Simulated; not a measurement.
Run report: Ru6Si, single-point calculation

The run: single-point calculation of Ru6Si (slab, 7 atoms in the cell). Method and program: DFT, PBE, plane waves, PAW, PAW set soft_1, no spin polarisation.

The structure derives from an entry of the Crystallography Open Database.

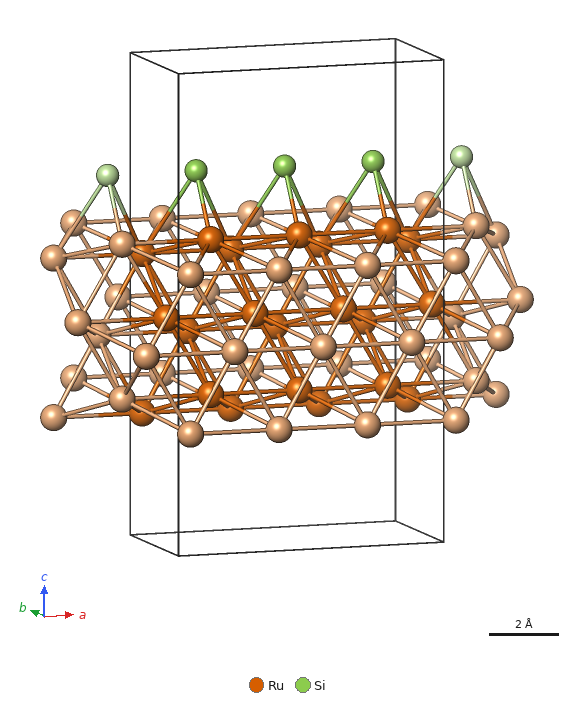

Fig. 1: The structure (ball-and-stick view of the 3 × 1 repeat of the cell, with the vacuum cut short, seen slightly off an axis; neighbours outside the cell are drawn fainter). An atom can appear more than once, as a periodic image.

Input
```yaml
crystal:
  lattice:
    - [2.7197977462, 0.0, 0.0]
    - [0.0, 4.296659764, 0.0]
    - [0.0, 0.0, 20.8383397414]
  atoms:
    - { symbol: Ru, position: [0.0, 0.75, 0.191953872] }
    - { symbol: Ru, position: [0.5, 0.25, 0.2296314409] }
    - { symbol: Ru, position: [0.5, 0.75, 0.3049865786] }
    - { symbol: Ru, position: [0.0, 0.25, 0.3407382302] }
    - { symbol: Ru, position: [0.0, 0.75, 0.4168575075] }
    - { symbol: Ru, position: [0.5, 0.25, 0.4481326179] }
    - { symbol: Si, position: [0.5, 0.55, 0.5362300983] }
basis:
  ecutwfc: "300 eV"
kpoints:
  mp_grid: { grid: [10, 6, 1] }
hamiltonian:
  xc: pbe
  pseudopotentials: { kind: paw, paw: { folder: soft_1 } }
scf:
  occupations: { method: gaussian, width: 0.1 }
  n_extra_bands: 32
output:
  forces: true
  eigenvalues: true
efield:
  axis: 3
  dipole_correction: true
  ramp_width: 0.04
```

Hardware: 4 threads of Intel Xeon @ 2.50GHz (Skylake/Cascade Lake), 32 GiB of memory available, shared host.

Command:
```bash
dft run input.yaml --threads 4 --pin off --max-ram 12288MiB --backend cpu --events-out ev --progress --plain --runs-dir out
```

Log
```
Warning: basis.ecutwfc = 300 eV is below the records' recommended 420 eV, and the density's cutoff is lower with it unless basis.ecutrho_ratio is high enough to keep the records' density cutoff: compare with a run at a higher cutoff
scf.n_extra_bands = 32 over 50 filled bands (N_el = 100.0): the run solves 82 bands
Engine: dft, x86_64-unknown-linux-gnu
Pseudopotentials: kind: paw
Pseudopotential: Ru, paw, valence charge 16, recommended cutoff 420 eV (normal), [file]
Pseudopotential: Si, paw, valence charge 4, recommended cutoff 420 eV (normal), [file]
Functional definition: PBE
  parameter kappa = 0.804
  parameter beta = 0.06672455060314922
  exchange = pbe_x(kappa = kappa, mu = beta*pi^2/3)
  correlation = pbe_c(beta = beta)
Crystal: 7 atoms, lattice volume = 243.518 Å³
Basis set: ecut = 300 eV, 2841 PW (Γ), exchange–correlation on 32×50×240 points (8 copies of the dense FFT grid, shifted against one another)
Bands: 82, of which v1, the nominal top of the filled ones, is band 50 counted from 1 (49 counted from 0)
Symmetry: 2 space group operations
Space group: Pm (ITA 6), of the structure as read, at distance tolerance 6.2e-5 Å
k-points: 24 of 60 (time reversal used)
Non-local potential: Ru, projectors of the file, l = 0: 3, l = 1: 2, l = 2: 2, l = 3: 1
Non-local potential: Si, projectors of the file, l = 0: 2, l = 1: 2, l = 2: 1
PAW form: soft (Blöchl's): semilocal exchange-correlation on the pseudo side does not see the compensation charge
PAW one-centre angular grid: Ru, 590 points (default); XC on 64 Gauss nodes
PAW one-centre angular grid: Si, 110 points (default); XC on 64 Gauss nodes
Initial density: superposition of atomic densities (neutral atoms: chi_scale 0, normalization atom)
Initial wavefunctions: pseudopotential atomic-orbital guess
Functional: x = pbe(κ = 0.804, μ = 0.2195149727645171), c = pbe(β = 0.06672455060314922)
SCF iter   1: F=—  HF=-35907.413214 eV  |F-HF|=—  |Δ(HF+E_count)|=         —  Δρ=6.86e-2  dr2=2.31e1  ethr=3.10e-3  p=0.000 e·Å  D=1.47e-6 V/Å  ΔV_dip=-0.00 eV  dr2_dipole=3.63e0  V_vac-E_F(+/−)=5.88/5.88 eV  ⟨swp⟩=8.0  Hψ=10059  notcnv=0  defer=316
efield: sawtooth ramp at fractional position 0.8441 (placed from the atoms, in the widest stretch of the axis that holds none; the zero of the levels goes with the place), width 0.0400; the density the first Hamiltonian is built on has a dipole p = 0.000 e·Å; the dipole correction subtracts the counter field D = 1.47e-6 V/Å, which shifts the + side's vacuum level by -0.00 eV against the − side's; the planar-averaged density in the ramp window peaks in size at 1.4e-6 e/Å³
preconditioner: auto → LDOS  [metal: Δε(μ)=0.028 eV  Ē_g=10.426 eV  σ=0.100 eV  W_gap=0.15  n_scr=46 (ndim 8)  ℏωp=17.2 eV  f_vac=0.509  D(μ)=5.55/eV (n_scr^D=30)  β→1.0]
SCF iter   2: F=—  HF=-35908.209972 eV  |F-HF|=—  |Δ(HF+E_count)|=   7.97e-1  Δρ=7.49e-2  dr2=3.58e1  ethr=3.10e-3  p=0.007 e·Å  D=5.34e-3 V/Å  ΔV_dip=-0.11 eV  dr2_dipole=7.08e0  V_vac-E_F(+/−)=4.31/4.43 eV  ⟨swp⟩=3.0  Hψ=4518  notcnv=0  defer=544
SCF iter   3: F=—  HF=-35903.418887 eV  |F-HF|=—  |Δ(HF+E_count)|=    4.79e0  Δρ=6.40e-3  dr2=1.06e-1  ethr=3.10e-3  p=0.014 e·Å  D=1.05e-2 V/Å  ΔV_dip=-0.22 eV  dr2_dipole=3.34e-2  V_vac-E_F(+/−)=4.78/5.00 eV  ⟨swp⟩=3.0  Hψ=4231  notcnv=0  defer=536
SCF iter   4: F=—  HF=-35903.407980 eV  |F-HF|=—  |Δ(HF+E_count)|=   1.09e-2  Δρ=2.45e-3  dr2=2.13e-2  ethr=1.06e-4  p=0.006 e·Å  D=4.80e-3 V/Å  ΔV_dip=-0.10 eV  dr2_dipole=1.86e-3  V_vac-E_F(+/−)=4.78/4.88 eV  ⟨swp⟩=3.1  Hψ=3648  notcnv=0  defer=532
SCF iter   5: F=—  HF=-35903.405905 eV  |F-HF|=—  |Δ(HF+E_count)|=   2.07e-3  Δρ=9.04e-4  dr2=6.43e-3  ethr=2.13e-5  p=0.006 e·Å  D=4.50e-3 V/Å  ΔV_dip=-0.09 eV  dr2_dipole=4.36e-4  V_vac-E_F(+/−)=4.73/4.83 eV  ⟨swp⟩=2.7  Hψ=2687  notcnv=0  defer=532
SCF iter   6: F=—  HF=-35903.405215 eV  |F-HF|=—  |Δ(HF+E_count)|=   6.90e-4  Δρ=3.85e-4  dr2=1.01e-3  ethr=6.43e-6  p=0.005 e·Å  D=3.82e-3 V/Å  ΔV_dip=-0.08 eV  dr2_dipole=1.71e-4  V_vac-E_F(+/−)=4.72/4.80 eV  ⟨swp⟩=2.0  Hψ=2023  notcnv=0  defer=532
SCF iter   7: F=—  HF=-35903.405345 eV  |F-HF|=—  |Δ(HF+E_count)|=   1.30e-4  Δρ=1.65e-4  dr2=1.49e-4  ethr=1.01e-6  p=0.004 e·Å  D=2.84e-3 V/Å  ΔV_dip=-0.06 eV  dr2_dipole=1.50e-6  V_vac-E_F(+/−)=4.72/4.78 eV  ⟨swp⟩=2.1  Hψ=2051  notcnv=0  defer=532
SCF iter   8: F=—  HF=-35903.405341 eV  |F-HF|=—  |Δ(HF+E_count)|=   3.73e-6  Δρ=4.46e-5  dr2=2.53e-5  ethr=1.49e-7  p=0.003 e·Å  D=2.33e-3 V/Å  ΔV_dip=-0.05 eV  dr2_dipole=8.52e-6  V_vac-E_F(+/−)=4.72/4.77 eV  ⟨swp⟩=2.2  Hψ=2100  notcnv=0  defer=532
SCF iter   9: F=—  HF=-35903.405275 eV  |F-HF|=—  |Δ(HF+E_count)|=   6.63e-5  Δρ=2.86e-5  dr2=5.63e-6  ethr=2.53e-8  p=0.003 e·Å  D=1.89e-3 V/Å  ΔV_dip=-0.04 eV  dr2_dipole=1.58e-6  V_vac-E_F(+/−)=4.72/4.76 eV  ⟨swp⟩=2.0  Hψ=2280  notcnv=0  defer=532
SCF iter  10: F=—  HF=-35903.405274 eV  |F-HF|=—  |Δ(HF+E_count)|=   5.18e-7  Δρ=1.10e-5  dr2=4.69e-7  ethr=5.63e-9  p=0.002 e·Å  D=1.71e-3 V/Å  ΔV_dip=-0.04 eV  dr2_dipole=1.84e-7  V_vac-E_F(+/−)=4.72/4.75 eV  ⟨swp⟩=2.0  Hψ=2073  notcnv=0  defer=532
SCF iter  11: F=—  HF=-35903.405274 eV  |F-HF|=—  |Δ(HF+E_count)|=   6.86e-8  Δρ=5.61e-6  dr2=1.28e-7  ethr=1.00e-10  p=0.002 e·Å  D=1.64e-3 V/Å  ΔV_dip=-0.03 eV  dr2_dipole=5.59e-9  V_vac-E_F(+/−)=4.72/4.75 eV  ⟨swp⟩=20.1  Hψ=13868  notcnv=0
SCF iter  12: F=-35903.405274 eV  HF=-35903.405274 eV  |F-HF|=2.89e-8  |Δ(HF+E_count)|=   2.45e-8  Δρ=2.71e-6  dr2=3.34e-8  ethr=1.00e-10  p=0.002 e·Å  D=1.62e-3 V/Å  ΔV_dip=-0.03 eV  dr2_dipole=1.88e-9  V_vac-E_F(+/−)=4.72/4.75 eV  ⟨swp⟩=8.8  Hψ=7541  notcnv=0
SCF 1 converged in 12 iterations: F = -35903.405274 eV  dr2 = 3.34e-8
  greatest PAW one-centre occupation: 1.000 electrons in one spin orbital (limit 2), on the Ru atom at site 5 (counted from 0), in its partial waves of l = 0
```

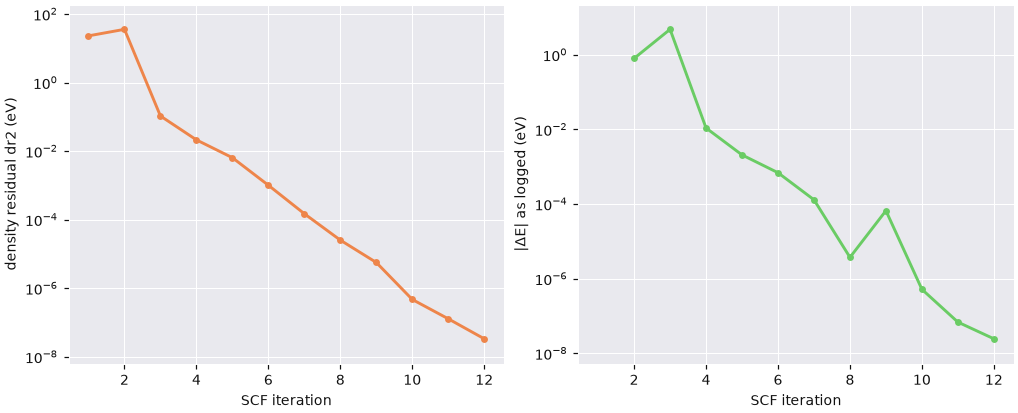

Fig. 2: Convergence of the self-consistent field: density residual dr2 and size of the energy change against the SCF iteration. The residual falls almost steadily, with no more than small rises.

```
SCF converged after 12 iterations
Free energy (F): -35903.405274 eV
Harris-Foulkes:  -35903.405274 eV  (|F-HF|=2.89e-8)
Internal energy: -35903.363933 eV  (E = F + TS)
E sigma→0 (E₀):  -35903.384603 eV
Entropy (-TS):   -0.041341 eV (-5.906 meV/atom)
Fermi energy:    5.606878 eV
Dipole field:    D = 0.001669 V/Å  (p = 0.002246 e·Å, saw-weighted, corrected)
Work function:   Φ+ = 4.7182 eV   Φ− = 4.7530 eV
Levels:          The Fermi level and band energies are counted from a zero that moves with the ramp; work functions are not
--- Per-component energies (eV) ---
  E_band       = -2020.664386
  E_kinetic    = 2796.455957
  E_local      = -122059.021864  (includes V_loc(G=0)·N_el)
  E_nonlocal   = 2500.098797
  E_hartree    = 58895.453779
  E_xc         = -1071.333187
  E_vxc        = -1330.414991  (∫ρ·V_xc dr)
  E_paw        = -21520.086813  (= ΣΔE_a)
  E_vpaw       = -1718.795599  (= ΣTr[D̂ρ^β])
  E_aug_tail   = 0.004291  (compensation charges beyond the density's cutoff)
  E_efield     = 0.000002  (sawtooth field / dipole correction)
  E_vefield    = 0.116409  (∫n·V_field dr)
  E_ewald      = 44555.065105
  E_smearing   = -0.041341  (= −TS)
  E_closure    = 0.000000  (closes the sum)
  Σ components = -35903.405274   (vs F -35903.405274, Δ=0.00e0)
--- Forces (eV/Å), atoms counted from 1 ---
  atom   1  Ru     0.00000000     0.02882534     0.76301897
  atom   2  Ru     0.00000000    -0.08828800    -0.52350794
  atom   3  Ru     0.00000000    -0.07976037    -0.22720439
  atom   4  Ru     0.00000000     0.26845120    -0.51934490
  atom   5  Ru     0.00000000     0.02713145     0.41136969
  atom   6  Ru     0.00000000    -1.44851993     0.08665392
  atom   7  Si     0.00000000     1.29216149     0.00895549
  max |Σ_I F_I| component: 5.92e-5 eV/Å
--- Band table (eV; the first three rows and the last of 24) ---
  k-point 0: bands = ["-67.6323", "-67.4823", "-67.3628", "-67.3397", "-67.1522", "-67.0237", "-38.0135", "-37.7838", "-37.7246", "-37.6312", "-37.5468", "-37.4039", "-37.2395", "-37.1511", "-37.1511", "-37.1357", "-37.1168", "-37.0755", "-37.0011", "-36.9242", "-36.8555", "-36.8456", "-36.8035", "-36.6915", "-3.5810", "-1.5261", "-0.3549", "-0.1919", "0.1050", "0.2358", "0.4905", "0.6107", "2.0714", "2.4268", "2.6407", "2.6942", "3.2075", "3.2867", "3.3658", "3.5023", "3.5657", "3.7791", "3.8478", "3.9185", "3.9525", "4.0669", "4.1636", "4.4100", "4.6409", "4.9589", "5.0400", "5.4106", "5.5225", "6.6752", "6.6879", "6.7467", "7.0459", "7.4505", "7.5387", "7.6518", "7.8984", "9.6627", "10.1020", "10.6602", "11.5767", "12.1684", "12.7477", "14.1573", "14.2024", "14.4052", "14.5421", "15.0883", "15.4894", "15.8232", "16.0898", "16.6639", "17.5023", "17.9800", "18.1305", "18.3618", "18.5394", "18.7721"]
  k-point 1: bands = ["-67.6216", "-67.4907", "-67.3578", "-67.3376", "-67.1590", "-67.0269", "-37.9632", "-37.8266", "-37.7284", "-37.5982", "-37.4608", "-37.3870", "-37.2796", "-37.1767", "-37.1649", "-37.1242", "-37.0995", "-37.0687", "-37.0112", "-36.9297", "-36.8829", "-36.8705", "-36.8309", "-36.6991", "-3.4749", "-1.2831", "-0.2652", "-0.2076", "-0.0112", "0.2182", "0.6690", "1.2098", "2.0632", "2.2057", "2.5249", "2.7350", "2.8493", "3.0358", "3.0975", "3.2872", "3.4856", "3.4967", "3.6928", "3.8384", "3.9411", "4.3708", "4.5942", "4.8378", "4.9178", "5.1114", "5.3409", "5.4166", "5.5907", "6.3339", "6.5336", "6.6893", "6.9731", "7.2449", "7.2539", "7.3344", "7.7905", "9.9234", "10.1502", "10.3527", "11.5096", "11.8617", "12.2698", "12.8302", "13.8402", "14.2716", "14.5618", "15.2197", "15.8093", "15.9532", "16.6682", "17.0830", "17.1878", "17.3091", "17.6748", "18.4433", "18.6711", "19.0447"]
  k-point 2: bands = ["-67.5928", "-67.5158", "-67.3452", "-67.3337", "-67.1740", "-67.0334", "-37.9067", "-37.8107", "-37.7298", "-37.5096", "-37.3557", "-37.3438", "-37.3002", "-37.2401", "-37.2081", "-37.1482", "-37.0904", "-37.0556", "-37.0305", "-36.9707", "-36.9222", "-36.9065", "-36.8822", "-36.7154", "-3.2591", "-0.6643", "-0.3026", "-0.0234", "0.2452", "0.5301", "0.9778", "1.2971", "1.6464", "2.0150", "2.3097", "2.4638", "2.6872", "2.7882", "2.9947", "3.1573", "3.3780", "3.4876", "3.5646", "3.8743", "4.0069", "4.2390", "4.7858", "4.9293", "5.2867", "5.3538", "5.3800", "5.7509", "5.8970", "5.9762", "6.5162", "6.5388", "6.6875", "6.9420", "7.0621", "7.0701", "7.4740", "8.6349", "10.0425", "10.4235", "10.9424", "11.4429", "12.2892", "12.9637", "13.4628", "13.8032", "14.3445", "14.3852", "15.0240", "15.4240", "16.2670", "16.5776", "17.2936", "18.4270", "18.8814", "19.1567", "19.3475", "19.8235"]
  k-point 23: bands = ["-67.5007", "-67.4932", "-67.2886", "-67.2881", "-67.1361", "-66.9882", "-38.0055", "-37.9575", "-37.8710", "-37.8033", "-37.6605", "-37.6534", "-37.3525", "-37.3241", "-37.3126", "-37.3087", "-37.1318", "-37.1246", "-37.0645", "-37.0501", "-36.9814", "-36.9733", "-36.9216", "-36.8942", "-0.5975", "-0.1755", "-0.0509", "-0.0079", "0.4854", "0.6787", "1.0165", "1.1617", "1.3516", "1.6404", "1.6625", "1.8943", "2.5434", "2.9326", "3.4656", "3.9117", "4.0312", "4.1775", "4.2983", "4.3765", "4.6174", "4.6495", "5.3435", "5.6204", "5.8592", "6.2988", "6.4692", "6.6594", "6.7229", "6.9680", "7.2535", "7.2578", "7.8886", "8.5630", "8.6282", "9.5323", "9.7600", "10.0738", "10.2070", "11.5781", "11.9669", "13.2929", "13.6258", "14.2590", "15.0538", "15.8620", "15.9597", "16.2929", "16.6283", "16.9014", "17.0307", "17.2702", "17.3074", "17.4100", "17.4393", "17.5993", "17.6449", "17.8193"]
```

Summary

- outcome: converged
- electrons treated: 100
- free energy: −35903.4053 eV
- Fermi energy: 5.607 eV
- gap on the k-point mesh: none (metallic)
- largest force (length of the vector): 1.451 eV/Å
- wall time: 9.3 s (CPU time 35 s)
- peak memory: 0.65 GiB

Settings chosen away from the usual ones: basis.ecutwfc set to 300 eV (from 420); scf.n_extra_bands set to 32. These settings are looser than, or depart from, a standard set-up, so the numbers are not reference values for this system. The program warns: the cutoff is below the recommended one.
